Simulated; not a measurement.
# Atoms in MgCo₂

MgCo₂ in the hexagonal space group P6₃/mmc, a = 4.747 Å and c = 7.765 Å. This is the relaxed structure, by PBEsol.

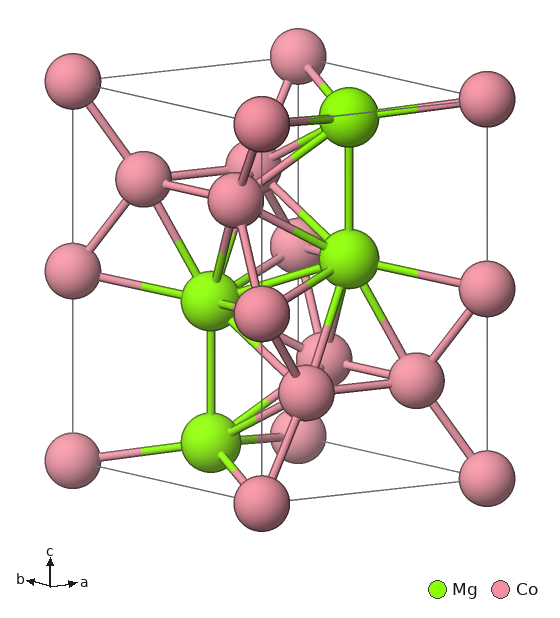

Thin lines mark the conventional cell.

Each Mg has twelve Co and four Mg neighbours, twelve at 2.78 Å and four at 2.90–2.91 Å. Around each Co lie six Co and six Mg, at the corners of a distorted icosahedron, 2.32–2.78 Å away.

The conventional cell holds 4 formula units in 151.6 Å³, which makes a density of 6.23 g/cm³. The structure is taken as given: this run doesn't tell whether it is the form that the compound takes at room conditions.

Cost of the run (cell relaxation, PBEsol, spin-polarised, MgCo2, 12 atoms, k-mesh 9×9×5, cutoff 420 eV): 3.5 min of wall time on 4 threads of Arm Neoverse V1, shared host.
